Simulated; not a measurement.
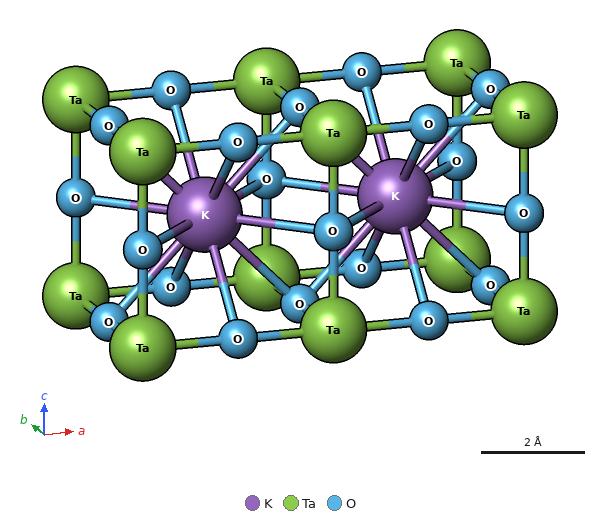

The structure (ball-and-stick view of the cell of the calculation, repeated 2 × 1 × 1, seen slightly off an axis).

# Field-gradient calculation, with input and output: KTaO$_{3}$

KTaO$_{3}$ (P4/mmm, 5 atoms in the cell), computed with DFT, LDA, PAW with the program's default frozen-core files, scalar-relativistic, no spin polarisation.

The structure derives from an entry of the Crystallography Open Database. It belongs to a series of runs on one base structure; here: equal xx and yy strain of -1 %, PAW files.

The input
```yaml
crystal:
  lattice:
    - [3.948417, 0.0, 0.0]
    - [0.0, 3.948417, 0.0]
    - [0.0, 0.0, 3.9883]
  atoms:
    - { symbol: K, position: [0.5, 0.5, 0.5] }
    - { symbol: Ta, position: [0.0, 0.0, 0.0] }
    - { symbol: O, position: [0.5, 0.0, 0.0] }
    - { symbol: O, position: [0.0, 0.5, 0.0] }
    - { symbol: O, position: [0.0, 0.0, 0.5] }
kpoints:
  mp_grid: { grid: [5, 5, 5] }
scf:
  occupations: { method: fermi_dirac, width: 0.01 }
hamiltonian:
  xc: lda
  pseudopotentials: { kind: paw }
output:
  forces: true
  stress: true
  eigenvalues: true
  efg: { contact_densities: true }
  write_density: true
  write_potential: true
  elf: true
  volumetric_format: npy
```

Machine: 2 threads of Arm Neoverse V1, 112 GiB of memory available, shared host.

Run as:
```bash
dft run input.yaml --threads 2 --pin off --max-ram 8192MiB --backend cpu --events-out ev --progress --plain --runs-dir out
```

Output
```
Ta: output.efg is read without spin–orbit coupling, which moves field gradients at and beside such atoms by some per cent and up to a factor of two; PAW files take it under magnetization.noncollinear and magnetization.spin_orbit
Engine: dft, aarch64-unknown-linux-gnu
Pseudopotentials: kind: paw
Pseudopotential: K, paw, valence charge 9, recommended cutoff 420 eV (normal), K.paw
Pseudopotential: Ta, paw, valence charge 13, recommended cutoff 420 eV (normal), Ta.paw
Pseudopotential: O, paw, valence charge 6, recommended cutoff 420 eV (normal), O.paw
Functional definition: SPW92
  exchange = slater_x
  correlation = pw_c
Crystal: 5 atoms, lattice volume = 62.178 Å³
Basis set: ecut = 420 eV, 1221 PW (Γ)
Bands: 25, of which v1, the nominal top of the filled ones, is band 20 counted from 1 (19 counted from 0)
Symmetry: 16 space group operations
Space group: P4/mmm (ITA 123), of the structure as read, at distance tolerance 4.0e-5 Å
k-points: 18 of 125
Non-local potential: K, projectors of the file, l = 0: 3, l = 1: 2, l = 2: 2
Non-local potential: Ta, projectors of the file, l = 0: 3, l = 1: 2, l = 2: 2, l = 3: 1
Non-local potential: O, projectors of the file, l = 0: 2, l = 1: 2, l = 2: 1
PAW form: soft (Blöchl's): semilocal exchange-correlation on the pseudo side does not see the compensation charge
PAW frozen core: K, regenerated for the run's functional, and the local potential with it (the file was generated under x = pbe(κ = 0.804, μ = 0.2195149727645171), c = pbe(β = 0.06672455060314922))
PAW frozen core: Ta, regenerated for the run's functional, and the local potential with it (the file was generated under x = pbe(κ = 0.804, μ = 0.2195149727645171), c = pbe(β = 0.06672455060314922))
PAW frozen core: O, regenerated for the run's functional, and the local potential with it (the file was generated under x = pbe(κ = 0.804, μ = 0.2195149727645171), c = pbe(β = 0.06672455060314922))
PAW one-centre angular grid: K, 110 points (default); XC on 64 Gauss nodes
PAW one-centre angular grid: Ta, 590 points (default); XC on 64 Gauss nodes
PAW one-centre angular grid: O, 110 points (default); XC on 64 Gauss nodes
Initial density: superposition of atomic densities (neutral atoms: chi_scale 0, normalization atom), corrected by the library's trained network
Initial wavefunctions: pseudopotential atomic-orbital guess
Functional: x = slater, c = lda
SCF iter   1: F=—  HF=-12851.065421 eV  |F-HF|=—  |Δ(HF+E_count)|=         —  Δρ=1.97e-2  dr2=2.25e-1  ethr=1.77e-3  ⟨swp⟩=6.3  Hψ=2248  notcnv=0
preconditioner: auto → Resta (q_TF=auto, 2.535 Å⁻¹)  ε∞=4.9  [insulator: Δε(μ)=1.898 eV  Ē_g=13.074 eV  σ=0.010 eV  W_gap=1.00  n_scr=18 (ndim 8)  ℏωp=25.8 eV  f_vac=0.012  D(μ)=0.00/eV (n_scr^D=0)  ε∞_Penn≈4.9]
SCF iter   2: F=—  HF=-12851.016219 eV  |F-HF|=—  |Δ(HF+E_count)|=   4.92e-2  Δρ=6.64e-3  dr2=1.38e-2  ethr=5.63e-4  ⟨swp⟩=2.0  Hψ=828  notcnv=0  defer=18
SCF iter   3: F=—  HF=-12851.012615 eV  |F-HF|=—  |Δ(HF+E_count)|=   3.60e-3  Δρ=2.55e-3  dr2=2.23e-3  ethr=3.45e-5  ⟨swp⟩=2.1  Hψ=767  notcnv=0  defer=18
SCF iter   4: F=—  HF=-12851.012000 eV  |F-HF|=—  |Δ(HF+E_count)|=   6.15e-4  Δρ=3.88e-4  dr2=6.77e-5  ethr=5.56e-6  ⟨swp⟩=2.1  Hψ=721  notcnv=0  defer=18
SCF iter   5: F=—  HF=-12851.012003 eV  |F-HF|=—  |Δ(HF+E_count)|=   3.31e-6  Δρ=2.37e-4  dr2=2.83e-5  ethr=1.69e-7  ⟨swp⟩=2.0  Hψ=691  notcnv=0  defer=18
SCF iter   6: F=—  HF=-12851.011998 eV  |F-HF|=—  |Δ(HF+E_count)|=   5.00e-6  Δρ=4.47e-5  dr2=1.05e-6  ethr=7.08e-8  ⟨swp⟩=2.0  Hψ=669  notcnv=0  defer=18
SCF iter   7: F=-12851.011998 eV  HF=-12851.011998 eV  |F-HF|=4.90e-9  |Δ(HF+E_count)|=   1.39e-7  Δρ=1.09e-5  dr2=8.71e-8  ethr=2.50e-10  ⟨swp⟩=13.4  Hψ=3080  notcnv=0
SCF 1 converged in 7 iterations: F = -12851.011998 eV  dr2 = 8.71e-8
  greatest PAW one-centre occupation: 1.000 electrons in one spin orbital (limit 2), on the Ta atom at site 1 (counted from 0), in its partial waves of l = 0
```

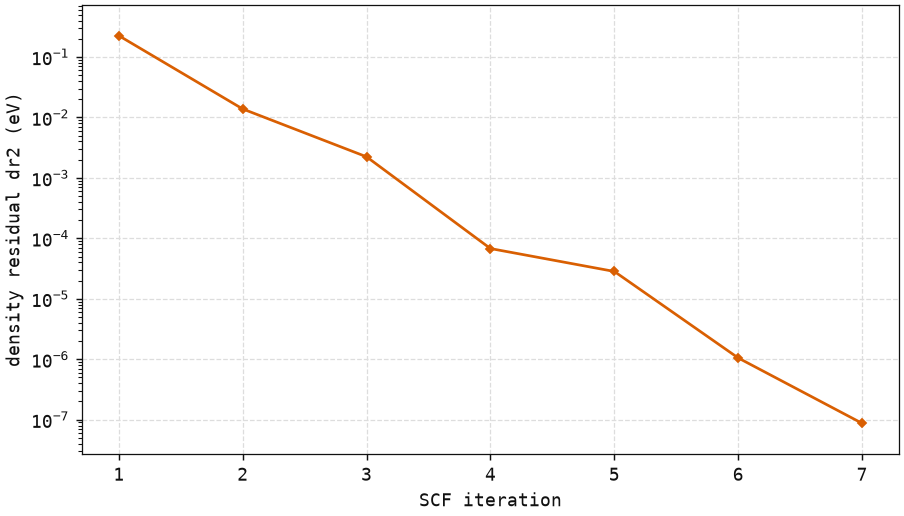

Convergence of the self-consistent field: density residual dr2 against the SCF iteration. The residual falls at every step.

```
SCF converged after 7 iterations
Free energy (F): -12851.011998 eV
Harris-Foulkes:  -12851.011998 eV  (|F-HF|=4.90e-9)
Internal energy: -12851.011998 eV  (E = F + TS)
E sigma→0 (E₀):  -12851.011998 eV
Fermi energy:    9.678321 eV
--- Per-component energies (eV) ---
  E_band       = -252.721093
  E_kinetic    = 1143.034236
  E_local      = -2203.296143  (includes V_loc(G=0)·N_el)
  E_nonlocal   = 185.134013
  E_hartree    = 765.087358
  E_xc         = -568.012807
  E_vxc        = -648.200371  (∫ρ·V_xc dr)
  E_paw        = -9333.542778  (= ΣΔE_a)
  E_vpaw       = -259.578031  (= ΣTr[D̂ρ^β])
  E_aug_tail   = 0.007498  (compensation charges beyond the density's cutoff)
  E_ewald      = -2840.230542
  E_core_change = 0.807167  (= ΣΔE_core)
  E_smearing   = -0.000000  (= −TS)
  E_closure    = 0.000000  (closes the sum)
  Σ components = -12851.011998   (vs F -12851.011998, Δ=0.00e0)
--- Forces (eV/Å), atoms counted from 1 ---
  atom   1  K      0.00000000     0.00000000     0.00000000
  atom   2  Ta     0.00000000    -0.00000000     0.00000000
  atom   3  O     -0.00000000     0.00000000     0.00000000
  atom   4  O      0.00000000     0.00000000     0.00000000
  atom   5  O      0.00000000     0.00000000     0.00000000
  max |Σ_I F_I| component: 4.04e-29 eV/Å
--- Stress (GPa, compression-positive) ---
       -0.223865       0.000000       0.000000
        0.000000      -0.223865       0.000000
        0.000000       0.000000      -4.152011
  P = ⅓ Tr σ = -1.5332 GPa (-15.332 kbar)
--- PAW observables at the nuclei: V_zz in 10²¹ V/m², potentials from the cell's mean, atoms counted from 1 ---
  atom   1  K  V_zz =    +0.110806   η = 0.0000   by run symmetry: allowed
            electrostatic potential = -2072.389775 V   contact ρ = 34516.763173 e/Å³
  atom   2  Ta V_zz =    +5.933568   η = 0.0000   by run symmetry: allowed
            electrostatic potential = -14487.964476 V   contact ρ = 8123742.873374 e/Å³
  atom   3  O  V_zz =    +1.313961   η = 0.1938   by run symmetry: allowed
            electrostatic potential = -626.366931 V   contact ρ = 2124.401916 e/Å³
  atom   4  O  V_zz =    +1.313961   η = 0.1938   by run symmetry: allowed
            electrostatic potential = -626.366931 V   contact ρ = 2124.401916 e/Å³
  atom   5  O  V_zz =    +1.912629   η = 0.0000   by run symmetry: allowed
            electrostatic potential = -626.389845 V   contact ρ = 2124.380311 e/Å³
--- Band table (eV; the first three rows and the last of 18) ---
  k-point 0: bands = ["-58.6231", "-25.2002", "-25.2002", "-25.1791", "-18.2149", "-8.6547", "-7.9603", "-7.8560", "-1.9944", "-1.9766", "-1.9766", "6.2283", "6.2823", "6.2823", "7.5391", "7.5970", "7.5970", "8.0646", "8.0796", "8.0796", "10.7822", "10.7822", "10.7970", "15.1926", "15.6548"]
  k-point 1: bands = ["-58.6230", "-25.2101", "-25.1989", "-25.1989", "-18.2034", "-8.6020", "-7.9516", "-7.5949", "-1.9624", "-1.9624", "-1.9309", "5.3066", "6.2328", "6.2328", "7.0668", "7.0668", "7.1644", "7.3624", "7.9236", "7.9236", "10.8521", "11.8757", "11.8757", "15.8279", "15.8920"]
  k-point 2: bands = ["-58.6228", "-25.2594", "-25.1968", "-25.1968", "-18.1849", "-8.6052", "-7.9375", "-6.9942", "-1.9394", "-1.9394", "-1.8267", "3.5613", "6.1556", "6.1556", "6.4205", "6.4205", "6.5127", "7.1011", "7.8384", "7.8384", "10.9449", "13.4180", "13.4180", "15.8466", "17.0770"]
  k-point 17: bands = ["-58.6220", "-25.2824", "-25.2822", "-25.2498", "-18.1499", "-7.1263", "-7.0167", "-6.9726", "-2.2353", "-2.2306", "-2.1395", "3.4107", "3.4404", "3.5882", "4.6209", "4.7878", "4.8421", "8.4563", "8.4629", "8.5615", "14.7668", "14.8496", "14.9090", "17.8873", "17.9022"]
```

File rho_z.tsv
```
# z_ang	rho[e/angstrom^3]
# format = dft-planar-average/11
# lattice	3.948417000	0.000000000	0.000000000
# lattice	0.000000000	3.948417000	0.000000000
# lattice	0.000000000	0.000000000	3.988300000
# sites	5
# site	19	1.974208500	1.974208500	1.994150000
# site	73	0.000000000	0.000000000	0.000000000
# site	8	1.974208500	0.000000000	0.000000000
# site	8	0.000000000	1.974208500	0.000000000
# site	8	0.000000000	0.000000000	1.994150000
0.000000	1.466569e0
0.147715	1.383472e0
0.295430	1.150780e0
0.443144	8.362956e-1
0.590859	5.438369e-1
0.738574	3.378291e-1
0.886289	2.255493e-1
1.034004	1.928680e-1
1.181719	2.220564e-1
1.329433	3.075708e-1
1.477148	4.488973e-1
1.624863	6.269839e-1
1.772578	7.903849e-1
1.920293	8.849927e-1
2.068007	8.849927e-1
2.215722	7.903849e-1
2.363437	6.269839e-1
2.511152	4.488973e-1
2.658867	3.075708e-1
2.806581	2.220564e-1
2.954296	1.928680e-1
3.102011	2.255493e-1
3.249726	3.378291e-1
3.397441	5.438369e-1
3.545156	8.362956e-1
3.692870	1.150780e0
3.840585	1.383472e0
```

File v_z.tsv
```
# z_ang	v_es[eV]	v_tot[eV]
# format = dft-planar-average/11
# xc	lda
# density_cutoff_ev	1680
# datasets	K=:simpson_from_first_knot:soft:shift=-888019	Ta=:simpson_from_first_knot:soft:shift=-2157381	O=:simpson_from_first_knot:soft:shift=-566719
# lattice	3.948417000	0.000000000	0.000000000
# lattice	0.000000000	3.948417000	0.000000000
# lattice	0.000000000	0.000000000	3.988300000
# sites	5
# site	19	1.974208500	1.974208500	1.994150000
# site	73	0.000000000	0.000000000	0.000000000
# site	8	1.974208500	0.000000000	0.000000000
# site	8	0.000000000	1.974208500	0.000000000
# site	8	0.000000000	0.000000000	1.994150000
0.000000	-5.767147e0	-2.085153e1
0.147715	-4.832731e0	-1.967819e1
0.295430	-2.255640e0	-1.639744e1
0.443144	1.211419e0	-1.183508e1
0.590859	5.050581e0	-6.696710e0
0.738574	8.003794e0	-2.523327e0
0.886289	9.607984e0	-4.267507e-2
1.034004	1.051286e1	1.248259e0
1.181719	1.058119e1	1.218929e0
1.329433	9.642839e0	-1.901418e-1
1.477148	7.715321e0	-2.802626e0
1.624863	5.655926e0	-5.574155e0
1.772578	3.975511e0	-7.826764e0
1.920293	3.008202e0	-9.110920e0
2.068007	3.008202e0	-9.110920e0
2.215722	3.975511e0	-7.826764e0
2.363437	5.655926e0	-5.574155e0
2.511152	7.715321e0	-2.802626e0
2.658867	9.642839e0	-1.901418e-1
2.806581	1.058119e1	1.218929e0
2.954296	1.051286e1	1.248259e0
3.102011	9.607984e0	-4.267507e-2
3.249726	8.003794e0	-2.523327e0
3.397441	5.050581e0	-6.696710e0
3.545156	1.211419e0	-1.183508e1
3.692870	-2.255640e0	-1.639744e1
3.840585	-4.832731e0	-1.967819e1
```

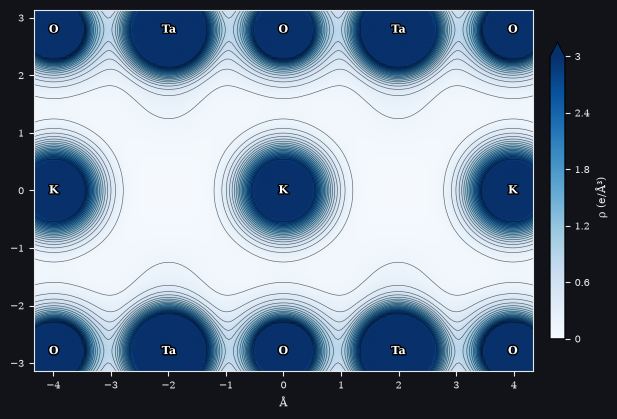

Valence charge density (pseudo) on the (110) plane of the conventional cell. Atoms in the plane: K, Ta and O. Ta–O (1.99 Å): ρ is about 0.87 e/Å³ halfway. K–O (2.79 Å): ρ is about 0.11 e/Å³ halfway. Away from the nuclei the density in this plane falls to 0.02 e/Å³ at its lowest. Core electrons are frozen (PAW), so the fields are smoothed inside the atomic spheres.

Results in brief

```json
{"quantity": "outcome", "value": "converged"}
{"quantity": "space group (tolerance 0.01 Å)", "value": "P4/mmm (123)"}
{"quantity": "electrons treated", "value": "40"}
{"quantity": "free energy", "value": "−12851.0120 eV"}
{"quantity": "Fermi energy", "value": "9.678 eV"}
{"quantity": "gap on the k-point mesh", "value": "2.22 eV"}
{"quantity": "pressure", "value": "−1.53 GPa"}
{"quantity": "field gradient V_zz (10²¹ V/m²)", "value": "K 0.11, Ta 5.93, O 1.31, O 1.31, O 1.91"}
{"quantity": "largest force (length of the vector)", "value": "under 0.001 eV/Å"}
{"quantity": "wall time", "value": "3.3 s (CPU time 4.8 s)"}
{"quantity": "peak memory", "value": "0.4 GiB"}
```

Remarks

Warnings of the run: the field gradients leave out spin–orbit coupling. Spin–orbit coupling is left out, which matters for Ta.
